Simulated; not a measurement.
# Energy cuts through the bands of monolayer In₂Te₅

A single sheet of In₂Te₅, cut from the crystal (space group P1), with relaxed atoms (a = 4.348 Å and b = 8.770 Å in the plane at 75.7°). On the left, the states along lines of the zone; on the right, cuts at fixed wave vector, each scaled to its own maximum. Computed with LDA (a plane-wave cutoff of 420 eV and 6 × 4 × 1 k-points). Zero is the highest filled state on the path.

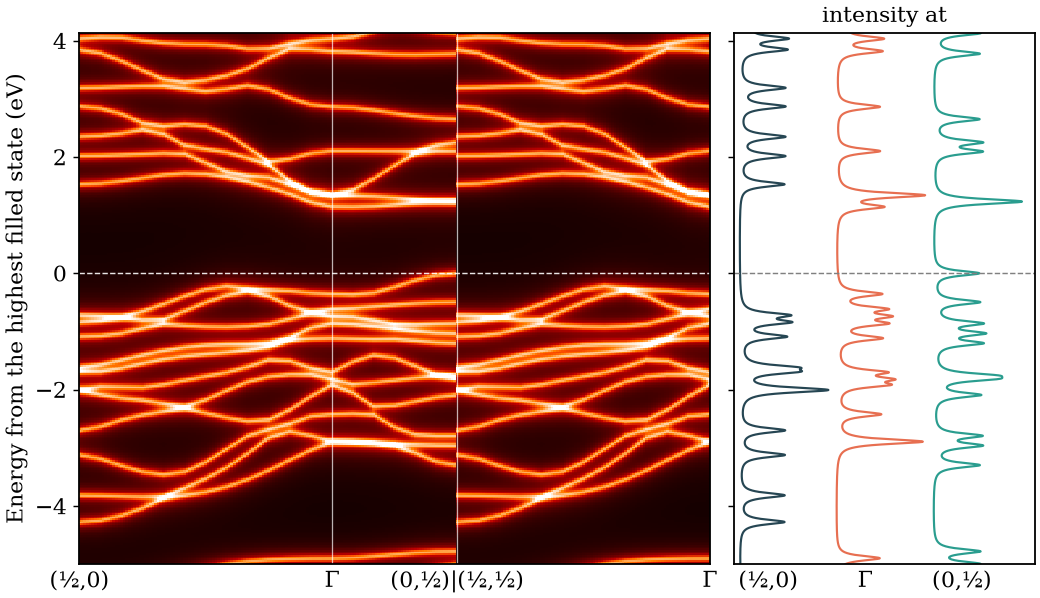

The highest filled state on the path lies at (0,½), the lowest empty one between Γ and (0,½), about 17 % of the way from Γ: an indirect gap of 1.14 eV, with 1.23 eV for the smallest vertical step, at (0,½). The two differ so little that spin–orbit coupling, another lattice constant or another functional could make the gap direct. Read downwards, the filled peaks at (½,0) begin at −0.72, −0.84, −1.09 and −1.63 eV.

For this picture levels are drawn 100 meV wide (full width at half height), and joined by number between the computed points, so a crossing can look like a narrow gap; bright means much weight. Labels in brackets are fractions of the surface cell's reciprocal vectors. The map holds no matrix elements and no lifetime beyond the drawn width, so a measured spectrum would differ in brightness. Photoemission itself sees only the part below zero. Whether In₂Te₅ takes this crystal structure at room conditions isn't tested here. Gaps from this functional are too small as a rule. Spin–orbit coupling is left out; with Te and In it would split and shift some states.

The run (SCF, states at listed k-points, fields at the nuclei and DOS, LDA, In2Te5, 7 atoms, k-mesh 6×4×1, cutoff 420 eV) took 1.7 min on 4 threads of Arm Neoverse V1, shared host.
